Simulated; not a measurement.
## The interstitial B_i (void) in SiC (F-43m) at charge −1

Aim: the structure, spin and electronic states of B_i (void) in SiC (F-43m) with charge −1. The model is a cell of 54 host atoms with 1 B put in.

Main program and level: unnamed code; plane-wave PAW DFT, r2SCAN; relaxation and single points of a defect supercell at fixed charge in a uniform background.

## (1) Set-up

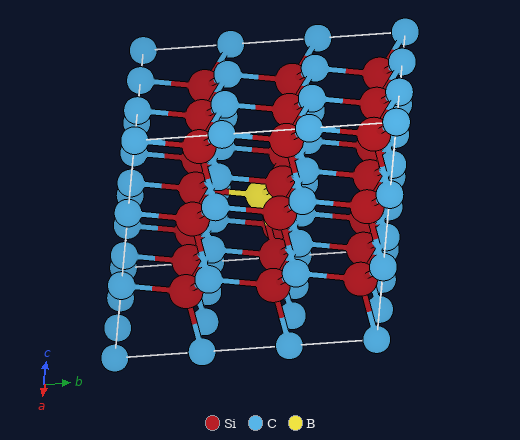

The cell as given, slightly off an axis (silicon red, carbon blue, boron yellow). Bonds to atoms that aren't drawn are left out. Some periodic images of atoms are drawn too.

The cell holds 55 atoms: 27 Si, 27 C and 1 B. Cell: a = 9.242 Å, b = 9.242 Å, c = 9.242 Å, α = 60.0°, β = 60.0°, γ = 60.0°. It derives from SiC (space group F-43m). Nearest the centre at fractional (0.250, 0.250, 0.917): B55 at 0.00 Å, Si25 at 1.89 Å, Si7 at 1.89 Å, Si19 at 1.89 Å, Si29 at 1.89 Å, C20 at 2.18 Å, C8 at 2.18 Å, C2 at 2.18 Å. The cell carries charge −1.

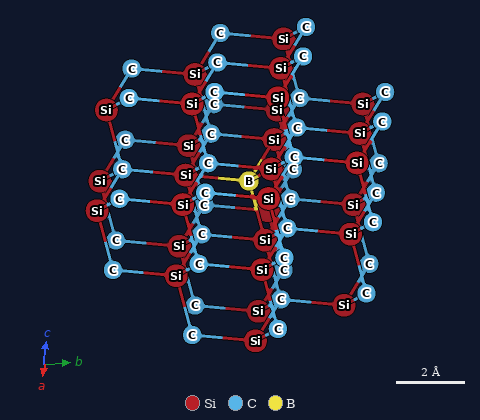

The atoms within 5 Å of the centre.

Screening for the image-charge correction: ε∞ = 7.06, ε0 = 10.43, computed on the host (DFPT, PBEsol, on the r2SCAN cell), and a cell off the functional's own equilibrium shifts the ionic part.

The cell's shortest repeat is 9.2 Å.

## (2) Relaxation, r2SCAN

Random displacements of about 0.05 Å break the site symmetry at the start, so that the relaxation can reach a distorted minimum if there is one. Forces are taken on a 2×2×2 shifted mesh. The cell holds 1 electron more than the neutral one, with a uniform background that keeps it neutral on the whole.

qm1.relax/input.yaml

```yaml
crystal:
  lattice:
    - [0.0, 6.53488873, 6.53488873]
    - [6.53488873, 0.0, 6.53488873]
    - [6.53488873, 6.53488873, 0.0]
  atoms:
    - { symbol: Si, position: [0.0, 0.0, 0.0] }
    - { symbol: C, position: [0.08333333, 0.08333333, 0.08333333] }
    - { symbol: Si, position: [0.0, 0.0, 0.33333333] }
    - { symbol: C, position: [0.08333333, 0.08333333, 0.41666667] }
    - { symbol: Si, position: [0.0, 0.0, 0.66666667] }
    - { symbol: C, position: [0.08333333, 0.08333333, 0.75] }
    - { symbol: Si, position: [0.0, 0.33333333, 0.0] }
    - { symbol: C, position: [0.08333333, 0.41666667, 0.08333333] }
    - { symbol: Si, position: [0.0, 0.33333333, 0.33333333] }
    - { symbol: C, position: [0.08333333, 0.41666667, 0.41666667] }
    - { symbol: Si, position: [0.0, 0.33333333, 0.66666667] }
    - { symbol: C, position: [0.08333333, 0.41666667, 0.75] }
    - { symbol: Si, position: [0.0, 0.66666667, 0.0] }
    - { symbol: C, position: [0.08333333, 0.75, 0.08333333] }
    - { symbol: Si, position: [0.0, 0.66666667, 0.33333333] }
    - { symbol: C, position: [0.08333333, 0.75, 0.41666667] }
    - { symbol: Si, position: [0.0, 0.66666667, 0.66666667] }
    - { symbol: C, position: [0.08333333, 0.75, 0.75] }
    - { symbol: Si, position: [0.33333333, 0.0, 0.0] }
    - { symbol: C, position: [0.41666667, 0.08333333, 0.08333333] }
    - { symbol: Si, position: [0.33333333, 0.0, 0.33333333] }
    - { symbol: C, position: [0.41666667, 0.08333333, 0.41666667] }
    - { symbol: Si, position: [0.33333333, 0.0, 0.66666667] }
    - { symbol: C, position: [0.41666667, 0.08333333, 0.75] }
    - { symbol: Si, position: [0.33333333, 0.33333333, 0.0] }
    - { symbol: C, position: [0.41666667, 0.41666667, 0.08333333] }
    - { symbol: Si, position: [0.33333333, 0.33333333, 0.33333333] }
    - { symbol: C, position: [0.41666667, 0.41666667, 0.41666667] }
    - { symbol: Si, position: [0.33333333, 0.33333333, 0.66666667] }
    - { symbol: C, position: [0.41666667, 0.41666667, 0.75] }
    - { symbol: Si, position: [0.33333333, 0.66666667, 0.0] }
    - { symbol: C, position: [0.41666667, 0.75, 0.08333333] }
    - { symbol: Si, position: [0.33333333, 0.66666667, 0.33333333] }
    - { symbol: C, position: [0.41666667, 0.75, 0.41666667] }
    - { symbol: Si, position: [0.33333333, 0.66666667, 0.66666667] }
    - { symbol: C, position: [0.41666667, 0.75, 0.75] }
    - { symbol: Si, position: [0.66666667, 0.0, 0.0] }
    - { symbol: C, position: [0.75, 0.08333333, 0.08333333] }
    - { symbol: Si, position: [0.66666667, 0.0, 0.33333333] }
    - { symbol: C, position: [0.75, 0.08333333, 0.41666667] }
    - { symbol: Si, position: [0.66666667, 0.0, 0.66666667] }
    - { symbol: C, position: [0.75, 0.08333333, 0.75] }
    - { symbol: Si, position: [0.66666667, 0.33333333, 0.0] }
    - { symbol: C, position: [0.75, 0.41666667, 0.08333333] }
    - { symbol: Si, position: [0.66666667, 0.33333333, 0.33333333] }
    - { symbol: C, position: [0.75, 0.41666667, 0.41666667] }
    - { symbol: Si, position: [0.66666667, 0.33333333, 0.66666667] }
    - { symbol: C, position: [0.75, 0.41666667, 0.75] }
    - { symbol: Si, position: [0.66666667, 0.66666667, 0.0] }
    - { symbol: C, position: [0.75, 0.75, 0.08333333] }
    - { symbol: Si, position: [0.66666667, 0.66666667, 0.33333333] }
    - { symbol: C, position: [0.75, 0.75, 0.41666667] }
    - { symbol: Si, position: [0.66666667, 0.66666667, 0.66666667] }
    - { symbol: C, position: [0.75, 0.75, 0.75] }
    - { symbol: B, position: [0.25, 0.25, 0.916667] }
  host:
    repeats: [3, 3, 3]
    atoms:
      - { symbol: Si, position: [0.0, 0.0, 0.0] }
      - { symbol: C, position: [0.25, 0.25, 0.25] }
total_charge: -1
basis:
  ecutwfc: 500
  xc_grid: 2
hamiltonian:
  xc: r2scan
  pseudopotentials: { kind: paw, paw: { folder: soft_1 } }
kpoints:
  mp_grid: { grid: [2, 2, 2], shift: [0.5, 0.5, 0.5] }
scf:
  occupations: { method: fixed }
  max_iter: 60
output:
  forces: true
  charged_corrections:
    epsilon: 7.06
    static_epsilon: 10.43
    defect_position: [0.25, 0.25, 0.916667]
relax:
  f_tol: 0.02
  max_steps: 80
  random_displacement: { amplitude: 0.05, seed: 3422 }
checkpoint:
  write: "../qm1.relax.run"
  compress: false
  write_wavefunctions: true
  write_every: 100000
```

On the command line:

```bash
$ dft run input.yaml --threads 4 --pin off --max-ram 7536MiB --backend cpu --events-out ev --progress --plain --runs-dir out
```

Numbers of over 12 decimals in the logs are rounded to 6 here.

Log:

```text
[... repeated set-up lines and file paths are left out, and long positions are rounded to six places ...]
Engine: dft, aarch64-unknown-linux-gnu
Pseudopotentials: kind: paw
Pseudopotential: Si, paw, valence charge 4, recommended cutoff 500 eV (meta_gga), soft_1/Si.paw
Pseudopotential: C, paw, valence charge 4, recommended cutoff 500 eV (meta_gga), soft_1/C.paw
Pseudopotential: B, paw, valence charge 3, recommended cutoff 500 eV (meta_gga), soft_1/B.paw
Functional definition: r2SCAN
  parameter k0 = 0.174
  parameter k1 = 0.065
  parameter a1 = 4.9479
  exchange = r2scan_x(k0 = k0, k1 = k1, a1 = a1)
  correlation = r2scan_c
Crystal: 55 atoms, lattice volume = 558.142 Å³
Basis set: ecut = 500 eV, 14163 PW (Γ), exchange–correlation on 144×144×144 points (8 copies of the dense FFT grid, shifted against one another)
Bands: 165, of which v1, the nominal top of the filled ones, is band 110 counted from 1 (109 counted from 0)
Symmetry: 1 space group operations
k-points: 4 of 8 (time reversal used)
Non-local potential: Si, projectors of the file, l = 0: 2, l = 1: 2, l = 2: 1
Non-local potential: C, projectors of the file, l = 0: 2, l = 1: 2, l = 2: 1
Non-local potential: B, projectors of the file, l = 0: 2, l = 1: 2, l = 2: 1
PAW form: soft (Blöchl's): semilocal exchange-correlation on the pseudo side does not see the compensation charge
PAW frozen core: Si, regenerated for the run's functional (the file was generated under x = pbe(κ = 0.804, μ = 0.219515), c = pbe(β = 0.066725))
PAW frozen core: C, regenerated for the run's functional (the file was generated under x = pbe(κ = 0.804, μ = 0.219515), c = pbe(β = 0.066725))
PAW frozen core: B, regenerated for the run's functional (the file was generated under x = pbe(κ = 0.804, μ = 0.219515), c = pbe(β = 0.066725))
PAW one-centre angular grid: Si, 302 points (default); XC on 160 Gauss nodes
PAW one-centre angular grid: C, 302 points (default); XC on 219 of its mesh's 2255 points in the sphere
PAW one-centre angular grid: B, 302 points (default); XC on 223 of its mesh's 2233 points in the sphere
Initial density: superposition of atomic densities (chi_scale 0.1, normalization cell, long waves kept (reshape's long-wave potential 0.03 eV rms))
Initial wavefunctions: pseudopotential atomic-orbital guess
Functional: x = r2scan, c = r2scan; τ floored in thin density (d = 2e-4 eV/Å³)
SCF iter   1: F=—  HF=-24226.197303 eV  |F-HF|=—  |Δ(HF+E_count)|=         —  Δρ=1.30e-1  dr2=1.21e2  dr2_τ=1.38e1  ethr=3.10e-3  ⟨swp⟩=4.0  Hψ=2312  notcnv=0  defer=212
preconditioner: auto → Resta (q_TF=auto, 2.336 Å⁻¹)  ε∞=4.0  [insulator: Δε(μ)=0.059 eV  Ē_g=13.506 eV  n_scr=112 (ndim 8)  ℏωp=23.3 eV  f_vac=0.000  ε∞_Penn≈4.0]
SCF iter   2: F=—  HF=-24197.858334 eV  |F-HF|=—  |Δ(HF+E_count)|=    2.83e1  Δρ=4.84e-2  dr2=1.26e1  dr2_τ=1.35e0  ethr=3.10e-3  ⟨swp⟩=4.2  Hψ=1271  notcnv=0  defer=207
SCF iter   3: F=—  HF=-24198.542172 eV  |F-HF|=—  |Δ(HF+E_count)|=   6.84e-1  Δρ=2.06e-2  dr2=2.16e0  dr2_τ=1.00e-1  ethr=3.10e-3  ⟨swp⟩=3.2  Hψ=899  notcnv=0  defer=209
SCF iter   4: F=—  HF=-24198.701893 eV  |F-HF|=—  |Δ(HF+E_count)|=   1.60e-1  Δρ=7.42e-3  dr2=4.10e-1  dr2_τ=2.68e-2  ethr=9.80e-4  ⟨swp⟩=3.0  Hψ=719  notcnv=0  defer=212
SCF iter   5: F=—  HF=-24198.705302 eV  |F-HF|=—  |Δ(HF+E_count)|=   3.41e-3  Δρ=1.46e-3  dr2=1.55e-2  dr2_τ=1.51e-3  ethr=1.86e-4  ⟨swp⟩=3.2  Hψ=739  notcnv=0  defer=212
SCF iter   6: F=—  HF=-24198.705883 eV  |F-HF|=—  |Δ(HF+E_count)|=   5.81e-4  Δρ=6.21e-4  dr2=1.77e-3  dr2_τ=1.24e-4  ethr=7.03e-6  ⟨swp⟩=3.0  Hψ=896  notcnv=0  defer=212
SCF iter   7: F=—  HF=-24198.706149 eV  |F-HF|=—  |Δ(HF+E_count)|=   2.66e-4  Δρ=1.47e-4  dr2=2.16e-4  dr2_τ=9.31e-6  ethr=8.03e-7  ⟨swp⟩=2.0  Hψ=1081  notcnv=0  defer=212
SCF iter   8: F=—  HF=-24198.706153 eV  |F-HF|=—  |Δ(HF+E_count)|=   4.33e-6  Δρ=4.09e-5  dr2=1.74e-5  dr2_τ=7.25e-7  ethr=9.80e-8  ⟨swp⟩=2.5  Hψ=838  notcnv=0  defer=212
SCF iter   9: F=-24198.706152 eV  HF=-24198.706153 eV  |F-HF|=3.18e-7  |Δ(HF+E_count)|=   2.38e-7  Δρ=1.14e-5  dr2=8.93e-7  dr2_τ=5.92e-8  ethr=4.55e-9  ⟨swp⟩=5.0  Hψ=2020  notcnv=0
SCF 1 converged in 9 iterations: F = -24198.706152 eV  dr2 = 8.93e-7
  greatest PAW one-centre occupation: 0.702 electrons in one spin orbital (limit 2), on the B atom at site 54 (counted from 0), in its partial waves of l = 0
relax step   1: F+E_penalty+E_count = -24198.70615242 eV  Δ(F+E_penalty+E_count) = +0.000e0 eV  max|allowed force component| = 3.970e0 eV/Å  Δτ_max = 0.0000 Å  (9 SCF iters, dr2 threshold 1.00e-5 eV, accepted)
[... the SCF cycles and remarks between the steps are left out from here to the last step ...]
relax step   2: F+E_penalty+E_count = -24200.78246412 eV  Δ(F+E_penalty+E_count) = -2.076e0 eV  max|allowed force component| = 2.303e0 eV/Å  Δτ_max = 0.0787 Å  (6 SCF iters, dr2 threshold 1.00e-4 eV, accepted)
relax step   3: F+E_penalty+E_count = -24201.97550438 eV  Δ(F+E_penalty+E_count) = -1.193e0 eV  max|allowed force component| = 2.347e0 eV/Å  Δτ_max = 0.1518 Å  (6 SCF iters, dr2 threshold 1.00e-4 eV, accepted)
relax step   4: F+E_penalty+E_count = -24202.51998044 eV  Δ(F+E_penalty+E_count) = -5.445e-1 eV  max|allowed force component| = 1.455e0 eV/Å  Δτ_max = 0.1924 Å  (6 SCF iters, dr2 threshold 1.00e-4 eV, accepted)
relax step   5: F+E_penalty+E_count = -24202.97727146 eV  Δ(F+E_penalty+E_count) = -4.573e-1 eV  max|allowed force component| = 9.834e-1 eV/Å  Δτ_max = 0.2000 Å  (6 SCF iters, dr2 threshold 1.00e-4 eV, accepted)
relax step   6: F+E_penalty+E_count = -24203.13139126 eV  Δ(F+E_penalty+E_count) = -1.541e-1 eV  max|allowed force component| = 1.482e0 eV/Å  Δτ_max = 0.1964 Å  (6 SCF iters, dr2 threshold 1.00e-4 eV, accepted)
relax step   7: F+E_penalty+E_count = -24203.66269778 eV  Δ(F+E_penalty+E_count) = -5.313e-1 eV  max|allowed force component| = 8.319e-1 eV/Å  Δτ_max = 0.2000 Å  (6 SCF iters, dr2 threshold 1.00e-4 eV, accepted)
relax step   8: F+E_penalty+E_count = -24203.71014318 eV  Δ(F+E_penalty+E_count) = -4.745e-2 eV  max|allowed force component| = 1.010e0 eV/Å  Δτ_max = 0.1949 Å  (6 SCF iters, dr2 threshold 1.00e-4 eV, accepted)
relax step   9: F+E_penalty+E_count = -24203.95635152 eV  Δ(F+E_penalty+E_count) = -2.462e-1 eV  max|allowed force component| = 3.892e-1 eV/Å  Δτ_max = 0.1818 Å  (5 SCF iters, dr2 threshold 1.00e-4 eV, accepted)
relax step  10: F+E_penalty+E_count = -24203.99432300 eV  Δ(F+E_penalty+E_count) = -3.797e-2 eV  max|allowed force component| = 3.531e-1 eV/Å  Δτ_max = 0.1168 Å  (5 SCF iters, dr2 threshold 2.25e-5 eV, accepted)
relax step  11: F+E_penalty+E_count = -24204.03090285 eV  Δ(F+E_penalty+E_count) = -3.658e-2 eV  max|allowed force component| = 4.426e-1 eV/Å  Δτ_max = 0.0548 Å  (5 SCF iters, dr2 threshold 1.85e-5 eV, accepted)
relax step  12: F+E_penalty+E_count = -24204.06285734 eV  Δ(F+E_penalty+E_count) = -3.195e-2 eV  max|allowed force component| = 4.876e-1 eV/Å  Δτ_max = 0.1122 Å  (5 SCF iters, dr2 threshold 1.00e-4 eV, accepted)
relax step  13: F+E_penalty+E_count = -24204.08101605 eV  Δ(F+E_penalty+E_count) = -1.816e-2 eV  max|allowed force component| = 1.599e-1 eV/Å  Δτ_max = 0.0571 Å  (4 SCF iters, dr2 threshold 1.00e-4 eV, accepted)
relax step  14: F+E_penalty+E_count = -24204.08428217 eV  Δ(F+E_penalty+E_count) = -3.266e-3 eV  max|allowed force component| = 6.771e-2 eV/Å  Δτ_max = 0.0153 Å  (5 SCF iters, dr2 threshold 2.75e-6 eV, accepted)
relax step  15: F+E_penalty+E_count = -24204.08544079 eV  Δ(F+E_penalty+E_count) = -1.159e-3 eV  max|allowed force component| = 2.483e-2 eV/Å  Δτ_max = 0.0088 Å  (4 SCF iters, dr2 threshold 4.93e-7 eV, accepted)
SCF iter   1: F=—  HF=-24204.085772 eV  |F-HF|=—  |Δ(HF+E_count)|=         —  Δρ=1.44e-4  dr2=1.05e-4  dr2_τ=1.11e-4  ethr=5.07e-7  ⟨swp⟩=5.0  Hψ=1323  notcnv=0  defer=212
SCF iter   2: F=—  HF=-24204.085773 eV  |F-HF|=—  |Δ(HF+E_count)|=   9.10e-7  Δρ=8.09e-5  dr2=2.98e-5  dr2_τ=2.88e-7  ethr=4.80e-8  ⟨swp⟩=2.0  Hψ=932  notcnv=0  defer=210
SCF iter   3: F=—  HF=-24204.085542 eV  |F-HF|=—  |Δ(HF+E_count)|=   2.31e-4  Δρ=1.08e-5  dr2=4.10e-7  dr2_τ=9.96e-8  ethr=1.35e-8  ⟨swp⟩=2.0  Hψ=903  notcnv=0  defer=196
SCF iter   4: F=-24204.085542 eV  HF=-24204.085542 eV  |F-HF|=1.71e-8  |Δ(HF+E_count)|=   1.37e-7  Δρ=3.70e-6  dr2=4.45e-8  dr2_τ=2.72e-9  ethr=4.55e-11  ⟨swp⟩=5.0  Hψ=2312  notcnv=0
SCF 16 converged in 4 iterations: F = -24204.085542 eV  dr2 = 4.45e-8
relax step  16: F+E_penalty+E_count = -24204.08554191 eV  Δ(F+E_penalty+E_count) = -1.011e-4 eV  max|allowed force component| = 5.293e-3 eV/Å  Δτ_max = 0.0027 Å  (4 SCF iters, accepted)
NSCF: frozen V_eff on 4 k-points
the band table was solved once a step of the walk had ended and its energy, with any forces and stress, was formed, with the checks that follow a solve (3878 applications of the Hamiltonian). They found nothing against the state; [...]
iter 1 solved again at ethr=2.02e-11 eV; its pass at ethr=3.10e-3 eV (dr2=4.45e-8 eV) is discarded
SCF iter   1: F=—  HF=-24204.085542 eV  |F-HF|=—  |Δ(HF+E_count)|=         —  Δρ=3.70e-6  dr2=4.45e-8  dr2_τ=2.72e-9  ethr=2.02e-11  ⟨swp⟩=1.0  Hψ=1836  notcnv=0
SCF iter   2: F=-24204.085542 eV  HF=-24204.085542 eV  |F-HF|=9.19e-9  |Δ(HF+E_count)|=   1.39e-8  Δρ=2.15e-6  dr2=1.42e-8  dr2_τ=3.64e-10  ethr=2.02e-11  ⟨swp⟩=3.0  Hψ=1535  notcnv=0
SCF 17 converged in 2 iterations: F = -24204.085542 eV  dr2 = 1.42e-8
NSCF: frozen V_eff on 4 k-points
the band table was solved once a step of the walk had ended and its energy, with any forces and stress, was formed, with the checks that follow a solve (2471 applications of the Hamiltonian). They found nothing against the state; [...]
SCF converged after 2 iterations
Free energy (F): -24204.085542 eV
Harris-Foulkes:  -24204.085542 eV  (|F-HF|=9.19e-9)
Internal energy: -24204.085542 eV  (E = F + TS)
E sigma→0 (E₀):  -24204.085542 eV
Fermi energy:    11.206817 eV
--- Per-component energies (eV) ---
  E_band       = 731.877932
  E_kinetic    = 3694.264609
  E_local      = -2576.618901  (includes V_loc(G=0)·N_el)
  E_nonlocal   = 1200.892957
  E_hartree    = 882.284240
  E_xc         = -2786.253962
  E_vxc        = -3245.501589  (∫ρ·V_xc dr)
  E_paw        = -16818.908274  (= ΣΔE_a)
  E_vpaw       = -257.334445  (= ΣTr[D̂ρ^β])
  E_aug_tail   = 0.000396  (compensation charges beyond the density's cutoff)
  E_vtau       = 151.606408  (kinetic-family band-sum trace: ∫τ·v_τ [+ j·A + Jᵃ·Aᵃ] dr)
  E_ewald      = -7796.995576
  E_core_change = -2.751031  (= ΣΔE_core)
  E_smearing   = -0.000000  (= −TS)
  E_closure    = 0.000000  (closes the sum)
  E_deformation_potential = -18.321688  (in the stress; not in F)
  Σ components = -24204.085542   (vs F -24204.085542, Δ=0.00e0)
--- Forces (eV/Å), atoms counted from 1 ---
  atom   1  Si    -0.00142973     0.00018617    -0.00086628
  atom   2  C     -0.00117582    -0.00129933     0.00094335
  [... 4 atoms left out ...]
  atom   7  Si     0.00528253     0.00161878    -0.00275976
  atom   8  C      0.00264277    -0.00108700     0.00059403
  [... 10 atoms left out ...]
  atom  19  Si    -0.00290683     0.00080395    -0.00162966
  atom  20  C     -0.00138626     0.00093030     0.00113677
  [... 3 atoms left out ...]
  atom  24  C     -0.00088757    -0.00297069    -0.00011535
  atom  25  Si     0.00433081     0.00079502    -0.00206744
  [... 3 atoms left out ...]
  atom  29  Si    -0.00410955     0.00205270     0.00400291
  atom  30  C      0.00008309     0.00057458     0.00171626
  [... 24 atoms left out ...]
  atom  55  B     -0.00454016    -0.00148845    -0.00073925
  max |Σ_I F_I| component: 3.28e-3 eV/Å
--- Charged-cell corrections in eV (Makov–Payne, q = -1.000 e, ε = 10.430) ---
  F (periodic)     = -24204.085542  (uncorrected; the corrections below are reported, never added to it)
  E_corr1          = +0.242156  (monopole, q²α_M/2εL)
  F Makov-Payne    = -24203.843386  (F + E_corr1; no measured alignment; for a localised charge, not one spread in a band: unchecked)
  no potential alignment in this run, which stands beside a crystal: run the host's input off dft write-host-input, and read the two finished runs by dft place-levels (neither reads a slab, a wire or a sheet, whose cell leaves a vacuum)
--- Band table (eV) ---
  k-point 0: bands = ["-6.8026", "-5.7592", "-5.1814", "-4.8948", [... 157 left out ...] "18.2667", "18.4097", "18.4355", "18.5380"]
  k-point 1: bands = ["-6.5181", "-6.0234", "-5.6339", "-5.2600", [... 157 left out ...] "18.1589", "18.1923", "18.2727", "18.3079"]
  [... further k-points left out ...]
--- Relaxed structure (16 steps of the walk, 16 accepted, 0 SCFs on fresh bases) ---
  F+E_penalty+E_count = -24204.08554191 eV   max|allowed force component| = 5.293e-3 eV/Å
  atoms:
    - { symbol: Si, position: [-0.001555, -0.002260, 0.006042] }
    - { symbol: C, position: [0.079542, 0.078836, 0.092364] }
    [... 4 atoms left out ...]
    - { symbol: Si, position: [0.012862, 0.326766, 0.004829] }
    - { symbol: C, position: [0.078877, 0.417872, 0.095559] }
    [... 10 atoms left out ...]
    - { symbol: Si, position: [0.327472, 0.012153, 0.004850] }
    - { symbol: C, position: [0.418602, 0.078146, 0.095566] }
    [... 3 atoms left out ...]
    - { symbol: C, position: [0.415365, 0.086506, 0.755971] }
    - { symbol: Si, position: [0.329564, 0.328821, 0.009298] }
    [... 3 atoms left out ...]
    - { symbol: Si, position: [0.307647, 0.307007, 0.600180] }
    - { symbol: C, position: [0.413978, 0.413270, 0.763321] }
    [... 24 atoms left out ...]
    - { symbol: B, position: [0.300246, 0.299573, 0.811565] }
```

Run time: 5.6 min. Hardware: 4 threads of Arm Neoverse V1, shared host; peak memory 2.8 GiB; 22 min of CPU time.

[end of part 1 of 2]

[Logs are printed without paths, hosts, clocks, repeated set-up lines and the standing remarks that a program may print on its own settings, such as how far it seeks lower states.]

[Hosts, paths, dates, database ids (printed as entryN), source tags and the programs' standing remarks are cut or masked in the printed files.]

[A defect's name tells the site on which it was built; relaxed atoms can leave that site.]

[For some hosts the program warned that the k-mesh of the response run may be too coarse for force constants and the static dielectric constant; such warnings are not shown here.]
